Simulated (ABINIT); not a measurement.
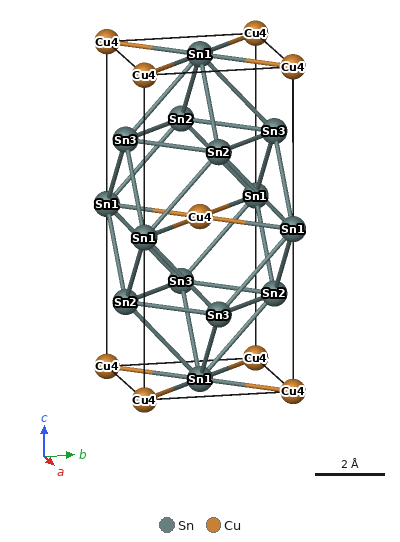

The structure as given in the input (ball-and-stick view of the cell 2 times as large as that of the calculation, set on its symmetry axes, seen slightly off an axis; atoms are numbered from 1 in the order of the input). An atom can appear more than once, as a periodic image.

## Single-point calculation, with input and output: CuSn3

CuSn3 (I4/mmm, 4 atoms in the cell), computed with Kohn-Sham DFT of a periodic cell, PBEsol, JTH PAW PBE v2.0, no spin polarisation (ABINIT 10.8.3).

The structure derives from a Materials Project entry.

### Input
```
pp_dirpath "./"
pseudos "Sn.GGA_PBE-JTH.xml, Cu.GGA_PBE-JTH.xml"

acell 5.8101711123 5.8101711123 5.8101711123 Angstrom
rprim
    -0.3855141194     0.3855141194     0.8383064639
     0.3855141194    -0.3855141194     0.8383064639
     0.3855141194     0.3855141194    -0.8383064639
ntypat 2
znucl 50 29
natom 4
typat 1 1 1 2
xred
     0.5000000000     0.5000000000     0.0000000000
     0.2500000000     0.7500000000     0.5000000000
     0.7500000000     0.2500000000     0.5000000000
     0.0000000000     0.0000000000     0.0000000000

ecut 26.0
pawecutdg 48.0
pawxcdev 0

kptopt 1
ngkpt 8 8 8
nshiftk 1
shiftk 0.0 0.0 0.0

ixc -116133

nband 37
occopt 3
tsmear 0.05 eV

nstep 100
tolvrs 1.0e-9

iomode 3
prtwf 0
prtden 0
prteig 0
prtebands 0
enunit 2
```

Run on 4 threads of Intel Xeon @ 2.50GHz (Skylake/Cascade Lake), 16 GiB of memory available, shared host.

Command:
```bash
mpirun --bind-to none -np 4 abinit run.abi > log 2>&1
```

### What the program printed
```
.Version 10.8.3 of ABINIT
 Symmetries : space group I4/m m m (#139); Bravais tI (body-center tetrag.)
================================================================================
 Values of the parameters that define the memory need of the present run
     intxc =       0    ionmov =       0      iscf =      17    lmnmax =      18
     lnmax =       6     mgfft =      54  mpssoang =       3    mqgrid =    3001
     natom =       4  nloc_mem =       2    nspden =       1   nspinor =       1
    nsppol =       1      nsym =      16    n1xccc =       1    ntypat =       2
    occopt =       3   xclevel =       2
       mpw =        4199          nfft =      157464          nkpt =          59
Pmy_natom=         1
 PAW method is used; the additional fine FFT grid is defined by:
   mgfftf=        72    nfftf =    373248
================================================================================
================================================================================

--------------------------------------------------------------------------------
------------- Echo of variables that govern the present computation ------------
--------------------------------------------------------------------------------
 -outvars: echo values of preprocessed input variables --------
            acell      1.0979632147E+01  1.0979632147E+01  1.0979632147E+01 Bohr
              amu      1.18710000E+02  6.35460000E+01
             ecut      2.60000000E+01 Hartree
           enunit           2
                       outvar_i_n : Printing only first  50 k-points.
              ixc     -116133
                       outvar_i_n : Printing only first  50 k-points.
         kptrlatt        8    0    0      0    8    0      0    0    8
          kptrlen      6.77248515E+01
            natom           4
            nband          37
            ngfft          54      54      54
          ngfftdg          72      72      72
             nkpt          59
            nstep         100
             nsym          16
           ntypat           2
                       prtocc : prtvol=0, do not print more k-points.
           occopt           3
        pawecutdg      4.80000000E+01 Hartree
         pawxcdev           0
           prtden           0
        prtebands           0
           prteig           0
            prtwf           0
            rprim     -3.8551411940E-01  3.8551411940E-01  8.3830646390E-01
                       3.8551411940E-01 -3.8551411940E-01  8.3830646390E-01
                       3.8551411940E-01  3.8551411940E-01 -8.3830646390E-01
          spgroup         139
           tolvrs      1.00000000E-09
           tsmear      1.83746611E-03 Hartree
            typat      1  1  1  2
           useylm           1
                       outvars : Printing only first  50 k-points.
           xangst     -8.7190800373E-17  1.3413378988E-16  4.8707039998E+00
                       2.2399029999E+00  1.1066229513E-16  2.4353519999E+00
                       1.1066229513E-16  2.2399029999E+00  2.4353519999E+00
                       0.0000000000E+00  0.0000000000E+00  0.0000000000E+00
            xcart     -1.6476673340E-16  2.5347612711E-16  9.2042966000E+00
                       4.2328032185E+00  2.0912143026E-16  4.6021483000E+00
                       2.0912143026E-16  4.2328032185E+00  4.6021483000E+00
                       0.0000000000E+00  0.0000000000E+00  0.0000000000E+00
             xred      5.0000000000E-01  5.0000000000E-01  1.0478799643E-17
                       2.5000000000E-01  7.5000000000E-01  5.0000000000E-01
                       7.5000000000E-01  2.5000000000E-01  5.0000000000E-01
                       0.0000000000E+00  0.0000000000E+00  0.0000000000E+00
            znucl       50.00000   29.00000

================================================================================

 chkinp: Checking input parameters for consistency.

================================================================================
== DATASET  1 ==================================================================

--- !DatasetInfo
iteration_state: {dtset: 1, }
dimensions: {natom: 4, nkpt: 59, mband: 37, nsppol: 1, nspinor: 1, nspden: 1, mpw: 4199, }
cutoff_energies: {ecut:  26.0, pawecutdg:  48.0, }
electrons: {nelect:   6.10000000E+01, charge:   0.00000000E+00, occopt:   3.00000000E+00, tsmear:   1.83746611E-03, }
meta: {optdriver: 0, ionmov: 0, optcell: 0, iscf: 17, paral_kgb: 0, }
...

 Real(R)+Recip(G) space primitive vectors, cartesian coordinates (Bohr,Bohr^-1):
 R(1)= -4.2328032  4.2328032  9.2042966  G(1)=  0.0000000  0.1181250  0.0543225
 R(2)=  4.2328032 -4.2328032  9.2042966  G(2)=  0.1181250  0.0000000  0.0543225
 R(3)=  4.2328032  4.2328032 -9.2042966  G(3)=  0.1181250  0.1181250  0.0000000
 Unit cell volume ucvol=  6.5963965E+02 bohr^3
 Angles (23,13,12)=  1.34648678E+02  1.34648678E+02  6.60765678E+01 degrees

 Coarse grid specifications (used for wave-functions):

 getcut: wavevector=  0.0000  0.0000  0.0000  ngfft=  54  54  54
         ecut(hartree)=     26.000   => boxcut(ratio)=   2.14267

 Fine grid specifications (used for densities):

 getcut: wavevector=  0.0000  0.0000  0.0000  ngfft=  72  72  72
         ecut(hartree)=     48.000   => boxcut(ratio)=   2.10296

--- Pseudopotential description ------------------------------------------------
- pspini: atom type   1  psp file is ./Sn.GGA_PBE-JTH.xml
 Pseudopotential format is: paw10
 basis_size (lnmax)=  6 (lmn_size= 18), orbitals=   0   0   1   1   2   2
 Spheres core radius: rc_sph= 2.51086398
 Shapefunction is BESSEL type: shapef(r,l)=aa(1,l)*jl(q(1,l)*r)+aa(2,l)*jl(q(2,l)*r)
 Radius for shape functions =  1.40702157
 Compensation charge density is not taken into account in XC energy/potential

- pspini: atom type   2  psp file is ./Cu.GGA_PBE-JTH.xml
 Pseudopotential format is: paw10
 basis_size (lnmax)=  6 (lmn_size= 18), orbitals=   0   0   1   1   2   2
 Spheres core radius: rc_sph= 2.00090475
 Shapefunction is SIN type: shapef(r)=[sin(pi*r/rshp)/(pi*r/rshp)]**2
 Radius for shape functions =  1.80603571
 Compensation charge density is not taken into account in XC energy/potential

   6.97690653E+03                                ecore*ucvol(ha*bohr**3)
--------------------------------------------------------------------------------

================================================================================

--- !BeginCycle
iteration_state: {dtset: 1, }
solver: {iscf: 17, nstep: 100, nline: 4, wfoptalg: 10, }
tolerances: {tolvrs: 1.00E-09, }
...

     iter   Etot(hartree)      deltaE(h)  residm     nres2
 ETOT  1  -397.95431663999    -3.980E+02 3.543E+01 9.565E+01
 ETOT  2  -407.17548819166    -9.221E+00 2.000E-01 1.386E+02
 ETOT  3  -406.96125556515     2.142E-01 1.590E-01 4.004E+00
 ETOT  4  -406.96348312889    -2.228E-03 6.063E-02 5.658E+00
 ETOT  5  -406.95935668982     4.126E-03 3.300E-02 1.467E+00
 ETOT  6  -406.95777022683     1.586E-03 5.190E-03 3.902E-01
 ETOT  7  -406.95742234870     3.479E-04 2.523E-03 3.167E-02
 ETOT  8  -406.95747676956    -5.442E-05 4.378E-03 3.425E-02
 ETOT  9  -406.95746692118     9.848E-06 3.969E-03 2.841E-02
 ETOT 10  -406.95743707365     2.985E-05 3.158E-03 1.029E-03
 ETOT 11  -406.95743757884    -5.052E-07 1.340E-03 2.486E-04
 ETOT 12  -406.95743727658     3.023E-07 5.186E-04 1.213E-04
 ETOT 13  -406.95743706346     2.131E-07 1.936E-04 4.947E-05
 ETOT 14  -406.95743699461     6.885E-08 9.417E-05 5.134E-07
 ETOT 15  -406.95743699468    -7.270E-11 1.002E-04 1.504E-08
 ETOT 16  -406.95743699471    -2.973E-11 7.028E-05 2.293E-08
 ETOT 17  -406.95743699468     3.593E-11 7.563E-05 2.243E-09
 ETOT 18  -406.95743699468    -1.762E-12 2.966E-05 4.085E-10

 At SCF step   18       nres2   =  4.08E-10 < tolvrs=  1.00E-09 =>converged.

 Cartesian components of stress tensor (hartree/bohr^3)
  sigma(1 1)=  1.48554578E-04  sigma(3 2)=  0.00000000E+00
  sigma(2 2)=  1.48554578E-04  sigma(3 1)=  0.00000000E+00
  sigma(3 3)=  1.60731741E-04  sigma(2 1)=  0.00000000E+00

--- !ResultsGS
iteration_state: {dtset: 1, }
comment   : Summary of ground state results
lattice_vectors:
- [ -4.2328032,   4.2328032,   9.2042966, ]
- [  4.2328032,  -4.2328032,   9.2042966, ]
- [  4.2328032,   4.2328032,  -9.2042966, ]
lattice_lengths: [  10.97963,   10.97963,   10.97963, ]
lattice_angles: [134.649, 134.649,  66.077, ] # degrees, (23, 13, 12)
lattice_volume:   6.5963965E+02
convergence: {deltae: -1.762E-12, res2:  4.085E-10, residm:  2.966E-05, diffor: null, }
etotal    :  -4.06957437E+02
entropy   :   0.00000000E+00
fermie    :   2.20080190E-01
cartesian_stress_tensor: # hartree/bohr^3
- [  1.48554578E-04,   0.00000000E+00,   0.00000000E+00, ]
- [  0.00000000E+00,   1.48554578E-04,   0.00000000E+00, ]
- [  0.00000000E+00,   0.00000000E+00,   1.60731741E-04, ]
pressure_GPa:  -4.4900E+00
xred      :
- [  5.0000E-01,   5.0000E-01,   1.0479E-17, Sn]
- [  2.5000E-01,   7.5000E-01,   5.0000E-01, Sn]
- [  7.5000E-01,   2.5000E-01,   5.0000E-01, Sn]
- [  0.0000E+00,   0.0000E+00,   0.0000E+00, Cu]
cartesian_forces: # hartree/bohr
- [ -2.97607092E-30,  -2.61498208E-30,   8.75811540E-47, ]
- [  2.40531760E-30,   1.74720406E-32,   2.57117172E-31, ]
- [  2.05587678E-30,   3.72154466E-30,  -9.42762965E-31, ]
- [ -1.48512345E-30,  -1.12403461E-30,   6.85645793E-31, ]
force_length_stats: {min:   1.98473062E-30, max:   4.35491975E-30, mean:   3.18011056E-30, }
...

 Integrated electronic density in atomic spheres:
 ------------------------------------------------
 Atom  Sphere_radius  Integrated_density
    1        2.51086         11.84562351
    2        2.51086         11.86636627
    3        2.51086         11.86636627
    4        2.00090         17.26071675

================================================================================

 ----iterations are completed or convergence reached----

 Mean square residual over all n,k,spin=   80.535E-09; max=  29.665E-06
 reduced coordinates (array xred) for    4 atoms
       0.500000000000      0.500000000000      0.000000000000
       0.250000000000      0.750000000000      0.500000000000
       0.750000000000      0.250000000000      0.500000000000
       0.000000000000      0.000000000000      0.000000000000
 rms dE/dt=  1.8524E-29; max dE/dt=  2.0510E-29; dE/dt below (all hartree)
    1       0.000000000000      0.000000000000      0.000000000000
    2       0.000000000000     -0.000000000000     -0.000000000000
    3       0.000000000000      0.000000000000     -0.000000000000
    4       0.000000000000      0.000000000000      0.000000000000

 cartesian coordinates (angstrom) at end:
    1     -0.00000000000000     0.00000000000000     4.87070399980614
    2      2.23990299992165     0.00000000000000     2.43535199990307
    3      0.00000000000000     2.23990299992165     2.43535199990307
    4      0.00000000000000     0.00000000000000     0.00000000000000

 cartesian forces (hartree/bohr) at end:
    1     -0.00000000000000    -0.00000000000000     0.00000000000000
    2      0.00000000000000     0.00000000000000     0.00000000000000
    3      0.00000000000000     0.00000000000000    -0.00000000000000
    4     -0.00000000000000    -0.00000000000000     0.00000000000000
 frms,max,avg= 1.9246553E-30 3.7215447E-30   0.000E+00  0.000E+00  0.000E+00 h/b

 cartesian forces (eV/Angstrom) at end:
    1     -0.00000000000000    -0.00000000000000     0.00000000000000
    2      0.00000000000000     0.00000000000000     0.00000000000000
    3      0.00000000000000     0.00000000000000    -0.00000000000000
    4     -0.00000000000000    -0.00000000000000     0.00000000000000
 frms,max,avg= 9.8969757E-29 1.9136952E-28   0.000E+00  0.000E+00  0.000E+00 e/A
 length scales= 10.979632146908 10.979632146908 10.979632146908 bohr
              =  5.810171112300  5.810171112300  5.810171112300 angstroms
 Fermi (or HOMO) energy (hartree) =   0.22008   Average Vxc (hartree)=  -0.38354
 Eigenvalues (hartree) for nkpt=  59  k points:
 kpt#   1, nband= 37, wtk=  0.00195, kpt=  0.0000  0.0000  0.0000 (reduced coord)
  -3.88824   -2.32816   -2.32816   -2.32756   -0.57140   -0.56735   -0.56727   -0.56534
  -0.56534   -0.56534   -0.56534   -0.56282   -0.56267   -0.56187   -0.56145   -0.56031
  -0.56001   -0.56001   -0.55698   -0.17873    0.03396    0.08777    0.09022    0.11972
   0.11972    0.12504    0.13563    0.14780    0.18393    0.18393    0.21537    0.21537
   0.23678    0.27332    0.27462    0.38291    0.38291
      occupation numbers for kpt#   1
   2.00000    2.00000    2.00000    2.00000    2.00000    2.00000    2.00000    2.00000
   2.00000    2.00000    2.00000    2.00000    2.00000    2.00000    2.00000    2.00000
   2.00000    2.00000    2.00000    2.00000    2.00000    2.00000    2.00000    2.00000
   2.00000    2.00000    2.00000    2.00000    2.00000    2.00000    1.85667    1.85667
   0.00023    0.00000    0.00000    0.00000    0.00000
 prteigrs : prtvol=0 or 1, do not print more k-points.

 Fermi (or HOMO) energy (eV) =   5.98869   Average Vxc (eV)= -10.43663
 Eigenvalues (   eV  ) for nkpt=  59  k points:
 kpt#   1, nband= 37, wtk=  0.00195, kpt=  0.0000  0.0000  0.0000 (reduced coord)
-105.80446  -63.35258  -63.35258  -63.33603  -15.54860  -15.43834  -15.43607  -15.38374
 -15.38374  -15.38373  -15.38373  -15.31511  -15.31093  -15.28923  -15.27780  -15.24695
 -15.23878  -15.23878  -15.15624   -4.86359    0.92417    2.38823    2.45489    3.25783
   3.25783    3.40255    3.69064    4.02195    5.00487    5.00487    5.86062    5.86062
   6.44301    7.43735    7.47270   10.41939   10.41939
 prteigrs : prtvol=0 or 1, do not print more k-points.

--- !EnergyTerms
iteration_state     : {dtset: 1, }
comment             : Components of total free energy in Hartree
kinetic             :  4.60873264207133E+01
hartree             :  1.30743877873842E+02
xc                  : -2.30691693170794E+01
Ewald energy        : -2.47381106105741E+02
psp_core            :  1.05768452673686E+01
local_psp           : -3.38462814092302E+02
PAW spherical_terms :  1.45482211367645E+01
internal            : -4.06956818816434E+02
'-kT*entropy'       : -6.15294764051261E-04
total_energy        : -4.06957434111198E+02
total_energy_eV     : -1.10738759252732E+04
...

--- !EnergyTermsDC
iteration_state     : {dtset: 1, }
comment             : '"Double-counting" decomposition of free energy'
band_energy         : -3.66012848155616E+01
Ewald energy        : -2.47381106105741E+02
psp_core            :  1.05768452673686E+01
xc_dc               : -1.36715499160207E+02
PAW spherical_terms :  3.16422311422468E+00
internal            : -4.06956821699916E+02
'-kT*entropy'       : -6.15294764051261E-04
total_energy_dc     : -4.06957436994680E+02
total_energy_dc_eV  : -1.10738760037367E+04
...

--- !EnergyTermsWithPAWCore
iteration_state     : {dtset: 1, }
comment             : 'Components of total free energy, including PAW core contributions'
Total energy        : -2.01774564169175E+04
Total energy DC     : -2.01774564198010E+04
Total energy (eV)   : -5.49056560022190E+05
Total energy DC (eV): -5.49056560100654E+05
...

 Cartesian components of stress tensor (hartree/bohr^3)
  sigma(1 1)=  1.48554578E-04  sigma(3 2)=  0.00000000E+00
  sigma(2 2)=  1.48554578E-04  sigma(3 1)=  0.00000000E+00
  sigma(3 3)=  1.60731741E-04  sigma(2 1)=  0.00000000E+00

-Cartesian components of stress tensor (GPa)         [Pressure= -4.4900E+00 GPa]
- sigma(1 1)=  4.37062658E+00  sigma(3 2)=  0.00000000E+00
- sigma(2 2)=  4.37062658E+00  sigma(3 1)=  0.00000000E+00
- sigma(3 3)=  4.72889107E+00  sigma(2 1)=  0.00000000E+00

== END DATASET(S) ==============================================================
================================================================================

 -outvars: echo values of variables after computation  --------
            acell      1.0979632147E+01  1.0979632147E+01  1.0979632147E+01 Bohr
           etotal     -4.0695743699E+02
            fcart     -2.9760709228E-30 -2.6149820828E-30  8.7581154020E-47
                       2.4053175951E-30  1.7472040642E-32  2.5711717239E-31
                       2.0558767823E-30  3.7215446569E-30 -9.4276296544E-31
                      -1.4851234546E-30 -1.1240346147E-30  6.8564579305E-31
            rprim     -3.8551411940E-01  3.8551411940E-01  8.3830646390E-01
                       3.8551411940E-01 -3.8551411940E-01  8.3830646390E-01
                       3.8551411940E-01  3.8551411940E-01 -8.3830646390E-01
           strten      1.4855457809E-04  1.4855457809E-04  1.6073174064E-04
                       0.0000000000E+00  0.0000000000E+00  0.0000000000E+00
           xangst     -8.7190800373E-17  1.3413378988E-16  4.8707039998E+00
                       2.2399029999E+00  1.1066229513E-16  2.4353519999E+00
                       1.1066229513E-16  2.2399029999E+00  2.4353519999E+00
                       0.0000000000E+00  0.0000000000E+00  0.0000000000E+00
             xred      5.0000000000E-01  5.0000000000E-01  1.0478799643E-17
                       2.5000000000E-01  7.5000000000E-01  5.0000000000E-01
                       7.5000000000E-01  2.5000000000E-01  5.0000000000E-01
                       0.0000000000E+00  0.0000000000E+00  0.0000000000E+00
 Calculation completed.
```

### Summary

| quantity | value |
| --- | --- |
| outcome | converged |
| space group (tolerance 0.01 Å) | I4/mmm (139) |
| electrons treated | 61 |
| free energy | −11073.8760 eV |
| Fermi energy | 5.989 eV |
| gap on the k-point mesh | none (metallic) |
| pressure | −4.49 GPa |
| largest force (length of the vector) | under 0.001 eV/Å |
| wall time | 4.5 min (CPU time 18 min) |
| peak memory | 0.96 GiB |
